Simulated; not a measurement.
**Nudged elastic band, with input and output: Si₁₆C₁₇ (part 1 of 3)**

Si₁₆C₁₇ (defect cell, 33 atoms in the cell), computed with DFT PBE, scalar-relativistic, plane waves, PAW, no spin polarisation.

The structure derives from an entry of the Crystallography Open Database.

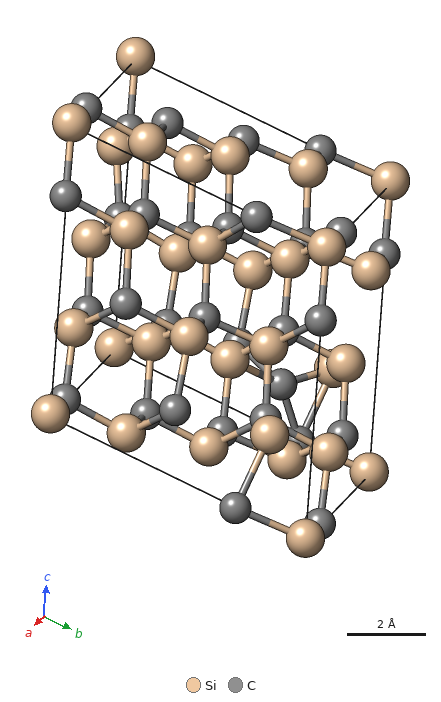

The structure as given in the input (ball-and-stick view of the cell of the calculation, seen slightly off an axis). An atom can appear more than once, as a periodic image.

Input
```yaml
crystal:
  lattice:
    - [4.37973518, 4.37973518, -4.37973518]
    - [-4.37973518, -4.37973518, -4.37973518]
    - [-4.37973518, 4.37973518, 4.37973518]
  atoms:
    - { symbol: Si, position: [0.2537439835, 0.4975869636, 0.2407265025] }
    - { symbol: Si, position: [0.5025307019, 0.2501074228, 0.2514401143] }
    - { symbol: Si, position: [0.7430197054, 0.0064878637, 0.250714736] }
    - { symbol: Si, position: [0.7450495925, 0.490345797, 0.7418140135] }
    - { symbol: Si, position: [-0.0002665894, 0.5025634516, 0.4915659173] }
    - { symbol: Si, position: [0.2603240432, 0.2739369658, 0.5120851648] }
    - { symbol: Si, position: [0.4846330114, -0.0110616948, 0.489857103] }
    - { symbol: Si, position: [0.7476787663, 0.7509503224, 0.507882796] }
    - { symbol: Si, position: [1.0114757371, 0.8376771324, 0.3000692974] }
    - { symbol: Si, position: [0.5073928575, 0.4982429331, -0.001548422] }
    - { symbol: Si, position: [0.7444115982, 0.2345317814, -0.0128124868] }
    - { symbol: Si, position: [-0.0006565507, 0.2464466599, 0.747776141] }
    - { symbol: Si, position: [0.2543219049, 1.0072479989, 0.763867937] }
    - { symbol: Si, position: [0.5009333743, 0.7514550666, 0.7503636637] }
    - { symbol: Si, position: [0.0026720836, -0.0001074228, 0.011714257] }
    - { symbol: Si, position: [0.2522687208, 0.7406912431, 4.59945e-05] }
    - { symbol: C, position: [0.256684396, 0.4891300684, -0.0112361006] }
    - { symbol: C, position: [0.5078451443, 0.2520789187, 0.0058407123] }
    - { symbol: C, position: [0.7478594134, -0.0063726913, 9.7171e-05] }
    - { symbol: C, position: [0.7514347979, 0.5008114537, 0.4982033633] }
    - { symbol: C, position: [-0.0048314538, 0.4689064926, 0.2232328457] }
    - { symbol: C, position: [0.257310214, 0.2501484949, 0.2545901424] }
    - { symbol: C, position: [0.4935881225, -0.0020090501, 0.2469444879] }
    - { symbol: C, position: [0.7424657055, 0.7586537397, 0.2582417795] }
    - { symbol: C, position: [-0.0031366991, 0.7249038099, -0.0033554794] }
    - { symbol: C, position: [0.5101184301, 0.5115343978, 0.7562328943] }
    - { symbol: C, position: [0.7442513028, 0.2401690608, 0.7399495572] }
    - { symbol: C, position: [-0.0013304661, 0.253434433, 0.497587306] }
    - { symbol: C, position: [0.2701982589, 0.0444751416, 0.5367369646] }
    - { symbol: C, position: [0.4967185754, 0.7469382902, 0.4999540055] }
    - { symbol: C, position: [-0.0002554074, -0.0034458364, 0.7579833299] }
    - { symbol: C, position: [0.2502554074, 0.7509352538, 0.7467553707] }
    - { symbol: C, position: [0.0844415859, 0.6604015904, 0.1861709316] }
basis:
  ecutwfc: 420
  xc_grid: 2
kpoints:
  mp_grid: { grid: [2, 2, 2], shift: [0.5, 0.5, 0.5] }
hamiltonian:
  xc: pbe
scf:
  occupations: { method: gaussian, width: 0.02 }
output:
  forces: true
neb:
  images: 5
  f_tol: 0.05
  max_iterations: 70
  order_check: false
  final_atoms:
    - { symbol: Si, position: [0.3376771324, 0.5114757371, 0.3000692974] }
    - { symbol: Si, position: [0.5064878637, 0.2430197054, 0.250714736] }
    - { symbol: Si, position: [0.7501074228, 0.0025307019, 0.2514401143] }
    - { symbol: Si, position: [0.7464466599, 0.4993434493, 0.747776141] }
    - { symbol: Si, position: [0.0025634516, 0.4997334106, 0.4915659173] }
    - { symbol: Si, position: [0.2509503224, 0.2476787663, 0.507882796] }
    - { symbol: Si, position: [0.4889383052, -0.0153669886, 0.489857103] }
    - { symbol: Si, position: [0.7739369658, 0.7603240432, 0.5120851648] }
    - { symbol: Si, position: [0.9975869636, 0.7537439835, 0.2407265025] }
    - { symbol: Si, position: [0.4998925772, 0.5026720836, 0.011714257] }
    - { symbol: Si, position: [0.7345317814, 0.2444115982, -0.0128124868] }
    - { symbol: Si, position: [-0.009654203, 0.2450495925, 0.7418140135] }
    - { symbol: Si, position: [0.2514550666, 1.0009333743, 0.7503636637] }
    - { symbol: Si, position: [0.5072479989, 0.7543219049, 0.763867937] }
    - { symbol: Si, position: [-0.0017570669, 0.0073928575, -0.001548422] }
    - { symbol: Si, position: [0.2406912431, 0.7522687208, 4.59945e-05] }
    - { symbol: C, position: [0.2249038099, 0.4968633009, -0.0033554794] }
    - { symbol: C, position: [0.4936273087, 0.2478594134, 9.7171e-05] }
    - { symbol: C, position: [0.7520789187, 0.0078451443, 0.0058407123] }
    - { symbol: C, position: [0.753434433, 0.4986695339, 0.497587306] }
    - { symbol: C, position: [-0.0310935074, 0.4951685462, 0.2232328457] }
    - { symbol: C, position: [0.2586537397, 0.2424657055, 0.2582417795] }
    - { symbol: C, position: [0.4979909499, -0.0064118775, 0.2469444879] }
    - { symbol: C, position: [0.7501484949, 0.757310214, 0.2545901424] }
    - { symbol: C, position: [-0.0108699316, 0.756684396, -0.0112361006] }
    - { symbol: C, position: [0.4965541636, 0.4997445926, 0.7579833299] }
    - { symbol: C, position: [0.7401690608, 0.2442513028, 0.7399495572] }
    - { symbol: C, position: [0.0008114537, 0.2514347979, 0.4982033633] }
    - { symbol: C, position: [0.2469382902, -0.0032814246, 0.4999540055] }
    - { symbol: C, position: [0.5444751416, 0.7701982589, 0.5367369646] }
    - { symbol: C, position: [0.0115343978, 0.0101184301, 0.7562328943] }
    - { symbol: C, position: [0.2509352538, 0.7502554074, 0.7467553707] }
    - { symbol: C, position: [0.1604015904, 0.5844415859, 0.1861709316] }
```

Command:
```bash
dft run input.yaml --threads 4 --pin off --max-ram 10240MiB --backend cpu --events-out ev --progress --plain --runs-dir out
```

Output
```
Warning: neb: disabling space-group detection — the band's intermediate images generally break the endpoint symmetry, so no spatial operation reduces the k-mesh or symmetrises the density, except that a semilocal band can use its path's symmetry ahead of convergence; time reversal is kept, so that k and −k are solved as one point where they differ and the mesh holds both, and exact exchange and, on two spinor components, a DFT+U term hold to it where the run has them: on two components no moment then forms, and a state that bears one, which a typed moment (crystal.atoms[].spin; refused beside efield: under a hybrid functional) reaches, can lie lower, under hf by electronvolts; crystal.symmetry.detect: false (a key that needs symmetry detection or time reversal refuses this as the deck is read) with time_reversal: false beside it drops time reversal too
Engine: dft, aarch64-unknown-linux-gnu
Pseudopotentials: kind: paw
Pseudopotential: Si, paw, valence charge 4, recommended cutoff 420 eV (normal), Si.paw
Pseudopotential: C, paw, valence charge 4, recommended cutoff 420 eV (normal), C.paw
Functional definition: PBE
  parameter kappa = 0.804
  parameter beta = 0.06672455060314922
  exchange = pbe_x(kappa = kappa, mu = beta*pi^2/3)
  correlation = pbe_c(beta = beta)
parallel-image band execution: 4 concurrent image workers
NEB image 0
Crystal: 33 atoms, lattice volume = 336.050 Å³
Basis set: ecut = 420 eV, 6603 PW (Γ), exchange–correlation on 108×108×108 points (8 copies of the dense FFT grid, shifted against one another)
Bands: 99, of which v1, the nominal top of the filled ones, is band 66 counted from 1 (65 counted from 0)
Symmetry: 1 space group operations
k-points: 4 of 8 (time reversal used)
Non-local potential: Si, projectors of the file, l = 0: 2, l = 1: 2, l = 2: 2
Non-local potential: C, projectors of the file, l = 0: 2, l = 1: 2, l = 2: 1
PAW form: soft (Blöchl's): semilocal exchange-correlation on the pseudo side does not see the compensation charge
PAW one-centre angular grid: Si, 110 points (default); XC on 64 Gauss nodes
PAW one-centre angular grid: C, 110 points (default); XC on 64 Gauss nodes
Initial density: superposition of atomic densities (neutral atoms: chi_scale 0, normalization atom), corrected by the library's trained network
Initial wavefunctions: pseudopotential atomic-orbital guess
Functional: x = pbe(κ = 0.804, μ = 0.2195149727645171), c = pbe(β = 0.06672455060314922)
SCF iter   1: F=—  HF=-14438.496078 eV  |F-HF|=—  |Δ(HF+E_count)|=         —  Δρ=6.39e-3  dr2=2.09e-1  ethr=1.77e-3  ⟨swp⟩=6.0  Hψ=1816  notcnv=0  defer=48
preconditioner: auto → Resta (q_TF=auto, 2.335 Å⁻¹)  ε∞=4.8  [insulator: Δε(μ)=1.171 eV  Ē_g=11.881 eV  σ=0.020 eV  W_gap=1.00  n_scr=78 (ndim 8)  ℏωp=23.3 eV  f_vac=0.000  D(μ)=0.00/eV (n_scr^D=0)  ε∞_Penn≈4.8]
SCF iter   2: F=—  HF=-14438.451659 eV  |F-HF|=—  |Δ(HF+E_count)|=   4.44e-2  Δρ=3.12e-3  dr2=3.22e-2  ethr=1.58e-4  ⟨swp⟩=3.0  Hψ=687  notcnv=0  defer=110
SCF iter   3: F=—  HF=-14438.444739 eV  |F-HF|=—  |Δ(HF+E_count)|=   6.92e-3  Δρ=1.03e-3  dr2=4.02e-3  ethr=2.44e-5  ⟨swp⟩=2.0  Hψ=504  notcnv=0  defer=112
SCF iter   4: F=—  HF=-14438.444123 eV  |F-HF|=—  |Δ(HF+E_count)|=   6.16e-4  Δρ=2.32e-4  dr2=1.80e-4  ethr=3.05e-6  ⟨swp⟩=2.0  Hψ=500  notcnv=0  defer=112
SCF iter   5: F=—  HF=-14438.444144 eV  |F-HF|=—  |Δ(HF+E_count)|=   2.07e-5  Δρ=7.79e-5  dr2=1.89e-5  ethr=1.37e-7  ⟨swp⟩=2.0  Hψ=548  notcnv=0  defer=112
SCF iter   6: F=—  HF=-14438.444071 eV  |F-HF|=—  |Δ(HF+E_count)|=   7.31e-5  Δρ=1.92e-5  dr2=1.12e-6  ethr=1.43e-8  ⟨swp⟩=2.0  Hψ=574  notcnv=0  defer=112
SCF iter   7: F=—  HF=-14438.444071 eV  |F-HF|=—  |Δ(HF+E_count)|=   4.15e-7  Δρ=5.33e-6  dr2=1.06e-7  ethr=7.58e-11  ⟨swp⟩=5.0  Hψ=1350  notcnv=0
SCF iter   8: F=-14438.444071 eV  HF=-14438.444071 eV  |F-HF|=2.93e-10  |Δ(HF+E_count)|=   1.10e-8  Δρ=1.40e-6  dr2=6.72e-9  ethr=7.58e-11  ⟨swp⟩=4.0  Hψ=1151  notcnv=0
SCF 1 converged in 8 iterations: F = -14438.444071 eV  dr2 = 6.72e-9
  greatest PAW one-centre occupation: 0.659 electrons in one spin orbital (limit 2), on the C atom at site 28 (counted from 0), in its partial waves of l = 0
NSCF: frozen V_eff on 4 k-points
NEB image 6
SCF iter   1: F=—  HF=-14438.496086 eV  |F-HF|=—  |Δ(HF+E_count)|=         —  Δρ=6.39e-3  dr2=2.09e-1  ethr=1.77e-3  ⟨swp⟩=6.0  Hψ=1817  notcnv=0  defer=48
SCF iter   2: F=—  HF=-14438.451660 eV  |F-HF|=—  |Δ(HF+E_count)|=   4.44e-2  Δρ=3.12e-3  dr2=3.22e-2  ethr=1.58e-4  ⟨swp⟩=3.0  Hψ=687  notcnv=0  defer=109
SCF iter   3: F=—  HF=-14438.444735 eV  |F-HF|=—  |Δ(HF+E_count)|=   6.92e-3  Δρ=1.03e-3  dr2=4.02e-3  ethr=2.44e-5  ⟨swp⟩=2.0  Hψ=504  notcnv=0  defer=112
SCF iter   4: F=—  HF=-14438.444103 eV  |F-HF|=—  |Δ(HF+E_count)|=   6.32e-4  Δρ=2.32e-4  dr2=1.80e-4  ethr=3.05e-6  ⟨swp⟩=2.0  Hψ=500  notcnv=0  defer=112
SCF iter   5: F=—  HF=-14438.444118 eV  |F-HF|=—  |Δ(HF+E_count)|=   1.47e-5  Δρ=7.79e-5  dr2=1.89e-5  ethr=1.36e-7  ⟨swp⟩=2.0  Hψ=548  notcnv=0  defer=112
SCF iter   6: F=—  HF=-14438.444071 eV  |F-HF|=—  |Δ(HF+E_count)|=   4.73e-5  Δρ=1.92e-5  dr2=1.12e-6  ethr=1.43e-8  ⟨swp⟩=2.0  Hψ=574  notcnv=0  defer=112
SCF iter   7: F=—  HF=-14438.444071 eV  |F-HF|=—  |Δ(HF+E_count)|=   4.14e-7  Δρ=5.32e-6  dr2=1.06e-7  ethr=7.58e-11  ⟨swp⟩=5.0  Hψ=1350  notcnv=0
SCF iter   8: F=-14438.444071 eV  HF=-14438.444071 eV  |F-HF|=2.91e-10  |Δ(HF+E_count)|=   1.12e-8  Δρ=1.39e-6  dr2=6.70e-9  ethr=7.58e-11  ⟨swp⟩=4.0  Hψ=1151  notcnv=0
SCF 2 converged in 8 iterations: F = -14438.444071 eV  dr2 = 6.70e-9
[... from here on the iterations of each SCF are left out, up to the last one ...]
NSCF: frozen V_eff on 4 k-points
NEB end point (image 0): max|allowed force component| = 9.016e-3 eV/Å (the criterion of neb.relax_end_points is 1.000e-2)
NEB end point (image 6): max|allowed force component| = 9.016e-3 eV/Å (the criterion of neb.relax_end_points is 1.000e-2)
NEB image 1
preconditioner: auto → Resta (q_TF=auto, 2.335 Å⁻¹)  ε∞=4.8  [insulator: Δε(μ)=0.870 eV  Ē_g=11.863 eV  σ=0.020 eV  W_gap=1.00  n_scr=78 (ndim 8)  ℏωp=23.3 eV  f_vac=0.000  D(μ)=0.00/eV (n_scr^D=0)  ε∞_Penn≈4.8]
SCF 3 converged in 8 iterations: F = -14438.052057 eV  dr2 = 1.14e-8
NEB image 2
preconditioner: auto → Resta (q_TF=auto, 2.335 Å⁻¹)  ε∞=4.9  [insulator: Δε(μ)=0.408 eV  Ē_g=11.833 eV  σ=0.020 eV  W_gap=1.00  n_scr=78 (ndim 8)  ℏωp=23.3 eV  f_vac=0.000  D(μ)=0.00/eV (n_scr^D=0)  ε∞_Penn≈4.9]
SCF 4 converged in 7 iterations: F = -14437.168556 eV  dr2 = 1.13e-8
NEB image 3
preconditioner: auto → Resta (q_TF=auto, 2.335 Å⁻¹)  ε∞=4.9  [insulator: Δε(μ)=0.145 eV  Ē_g=11.814 eV  σ=0.020 eV  W_gap=1.00  n_scr=78 (ndim 8)  ℏωp=23.3 eV  f_vac=0.000  D(μ)=0.00/eV (n_scr^D=0)  ε∞_Penn≈4.9]
SCF 5 converged in 7 iterations: F = -14436.546446 eV  dr2 = 1.35e-8
NEB image 4
SCF 6 converged in 7 iterations: F = -14437.168556 eV  dr2 = 1.12e-8
NEB image 5
SCF 7 converged in 8 iterations: F = -14438.052057 eV  dr2 = 1.14e-8
NEB iter   1: max|band force component| = 2.094e0 eV/Å  barrier→ = 1.8976 eV  barrier← = 1.8976 eV  Δτ_max = 0.0645 Å  (53 SCF iters)
NEB image 1
Initial density: handed on by an earlier stage of this run
Initial wavefunctions: those handed on with the density
preconditioner: auto → Resta (q_TF=auto, 2.335 Å⁻¹)  ε∞=4.8  [insulator: Δε(μ)=0.852 eV  Ē_g=11.872 eV  σ=0.020 eV  W_gap=1.00  n_scr=78 (ndim 8)  ℏωp=23.3 eV  f_vac=0.000  D(μ)=0.00/eV (n_scr^D=0)  ε∞_Penn≈4.8]
SCF 8 converged in 7 iterations: F = -14438.210492 eV  dr2 = 1.39e-8
NEB image 2
preconditioner: auto → Resta (q_TF=auto, 2.335 Å⁻¹)  ε∞=4.9  [insulator: Δε(μ)=0.439 eV  Ē_g=11.852 eV  σ=0.020 eV  W_gap=1.00  n_scr=78 (ndim 8)  ℏωp=23.3 eV  f_vac=0.000  D(μ)=0.00/eV (n_scr^D=0)  ε∞_Penn≈4.9]
SCF 9 converged in 6 iterations: F = -14437.541585 eV  dr2 = 3.70e-8
NEB image 3
preconditioner: auto → Resta (q_TF=auto, 2.335 Å⁻¹)  ε∞=4.9  [insulator: Δε(μ)=0.071 eV  Ē_g=11.842 eV  σ=0.020 eV  W_gap=0.99  n_scr=78 (ndim 8)  ℏωp=23.3 eV  f_vac=0.000  D(μ)=1.19/eV (n_scr^D=0)  ε∞_Penn≈4.9]
preconditioner: auto → Kerker (q_TF=auto, 2.335 Å⁻¹)  [metal: Δε(μ)=0.011 eV  Ē_g=11.837 eV  σ=0.020 eV  W_gap=0.30  n_scr=78 (ndim 8)  ℏωp=23.3 eV  f_vac=0.000  D(μ)=26.17/eV (n_scr^D=320)]
SCF 10 converged in 9 iterations: F = -14436.932383 eV  dr2 = 5.79e-8
NEB image 4
SCF 11 converged in 6 iterations: F = -14437.541585 eV  dr2 = 3.68e-8
NEB image 5
SCF 12 converged in 7 iterations: F = -14438.210492 eV  dr2 = 1.39e-8
NEB iter   2: max|band force component| = 1.509e0 eV/Å  barrier→ = 1.5117 eV  barrier← = 1.5117 eV  Δτ_max = 0.2000 Å  (35 SCF iters)
[... from here on the SCF iterations and repeated set-up lines of each step are left out, up to the last step ...]
NEB image 1
SCF 13 converged in 7 iterations: F = -14438.276310 eV  dr2 = 3.79e-8
NEB image 2
SCF 14 converged in 9 iterations: F = -14437.950791 eV  dr2 = 5.58e-9
NEB image 3
SCF 15 converged in 7 iterations: F = -14437.700993 eV  dr2 = 2.34e-8
NEB image 4
SCF 16 converged in 9 iterations: F = -14437.950565 eV  dr2 = 5.59e-9
NEB image 5
SCF 17 converged in 7 iterations: F = -14438.276290 eV  dr2 = 3.78e-8
NEB iter   3: max|band force component| = 2.133e0 eV/Å  barrier→ = 0.7431 eV  barrier← = 0.7431 eV  Δτ_max = 0.1011 Å  (39 SCF iters)
NEB image 1
SCF 18 converged in 7 iterations: F = -14438.367445 eV  dr2 = 2.88e-8
NEB image 2
SCF 19 converged in 7 iterations: F = -14438.355528 eV  dr2 = 6.78e-8
NEB image 3
SCF 20 converged in 7 iterations: F = -14438.075037 eV  dr2 = 4.05e-9
NEB image 4
SCF 21 converged in 7 iterations: F = -14438.355557 eV  dr2 = 6.78e-8
NEB image 5
SCF 22 converged in 7 iterations: F = -14438.367447 eV  dr2 = 2.88e-8
NEB iter   4: max|band force component| = 2.074e0 eV/Å  barrier→ = 0.3690 eV  barrier← = 0.3690 eV  Δτ_max = 0.1028 Å  (35 SCF iters)
NEB image 1
SCF 23 converged in 7 iterations: F = -14438.502216 eV  dr2 = 3.46e-8
NEB image 2
SCF 24 converged in 8 iterations: F = -14438.718474 eV  dr2 = 1.28e-8
NEB image 3
SCF 25 converged in 6 iterations: F = -14438.391344 eV  dr2 = 4.09e-8
NEB image 4
SCF 26 converged in 8 iterations: F = -14438.718493 eV  dr2 = 1.28e-8
NEB image 5
SCF 27 converged in 7 iterations: F = -14438.502228 eV  dr2 = 3.46e-8
NEB iter   5: max|band force component| = 1.921e0 eV/Å  barrier→ = 0.0527 eV  barrier← = 0.0527 eV  Δτ_max = 0.2000 Å  (36 SCF iters)
NEB image 1
SCF 28 converged in 7 iterations: F = -14438.685602 eV  dr2 = 7.86e-8
NEB image 2
SCF 29 converged in 8 iterations: F = -14438.772736 eV  dr2 = 2.10e-8
NEB image 3
SCF 30 converged in 7 iterations: F = -14438.709231 eV  dr2 = 4.22e-9
NEB image 4
SCF 31 converged in 8 iterations: F = -14438.772705 eV  dr2 = 2.00e-8
NEB image 5
SCF 32 converged in 7 iterations: F = -14438.685612 eV  dr2 = 7.84e-8
NEB iter   6: max|band force component| = 1.005e0 eV/Å  barrier→ = 0.0000 eV  barrier← = 0.0000 eV  Δτ_max = 0.1336 Å  (37 SCF iters)
NEB image 1
SCF 33 converged in 7 iterations: F = -14438.778246 eV  dr2 = 1.35e-8
NEB image 2
SCF 34 converged in 7 iterations: F = -14438.737901 eV  dr2 = 9.41e-8
NEB image 3
SCF 35 converged in 6 iterations: F = -14438.814542 eV  dr2 = 9.33e-8
NEB image 4
SCF 36 converged in 7 iterations: F = -14438.737911 eV  dr2 = 9.39e-8
NEB image 5
SCF 37 converged in 7 iterations: F = -14438.778239 eV  dr2 = 1.35e-8
NEB iter   7: max|band force component| = 8.572e-1 eV/Å  barrier→ = 0.0000 eV  barrier← = 0.0000 eV  Δτ_max = 0.0566 Å  (34 SCF iters)
NEB image 1
SCF 38 converged in 6 iterations: F = -14438.785113 eV  dr2 = 5.63e-8
NEB image 2
SCF 39 converged in 7 iterations: F = -14438.789596 eV  dr2 = 3.42e-8
NEB image 3
SCF 40 converged in 6 iterations: F = -14438.833968 eV  dr2 = 2.15e-9
NEB image 4
SCF 41 converged in 7 iterations: F = -14438.789612 eV  dr2 = 3.42e-8
NEB image 5
SCF 42 converged in 6 iterations: F = -14438.785112 eV  dr2 = 5.64e-8
NEB iter   8: max|band force component| = 4.922e-1 eV/Å  barrier→ = -0.3410 eV  barrier← = -0.3410 eV  CI = image 5  Δτ_max = 0.1957 Å  (32 SCF iters)
NEB image 1
SCF 43 converged in 6 iterations: F = -14438.814140 eV  dr2 = 7.21e-8
NEB image 2
SCF 44 converged in 7 iterations: F = -14438.657599 eV  dr2 = 5.60e-8
NEB image 3
SCF 45 converged in 7 iterations: F = -14438.615688 eV  dr2 = 1.06e-8
NEB image 4
SCF 46 converged in 7 iterations: F = -14438.926133 eV  dr2 = 5.62e-8
NEB image 5
SCF 47 converged in 8 iterations: F = -14438.484203 eV  dr2 = 3.97e-8
NEB iter   9: max|band force component| = 1.463e0 eV/Å  barrier→ = -0.0401 eV  barrier← = -0.0401 eV  CI = image 5  Δτ_max = 0.1001 Å  (35 SCF iters)
```

A run of the PBE path search behind this (33 atoms in its input) needed 9.6 min (wall time) on 4 threads of Arm Neoverse V1, with a peak memory of 1.7 GiB. The host was shared, and the program was a development build.
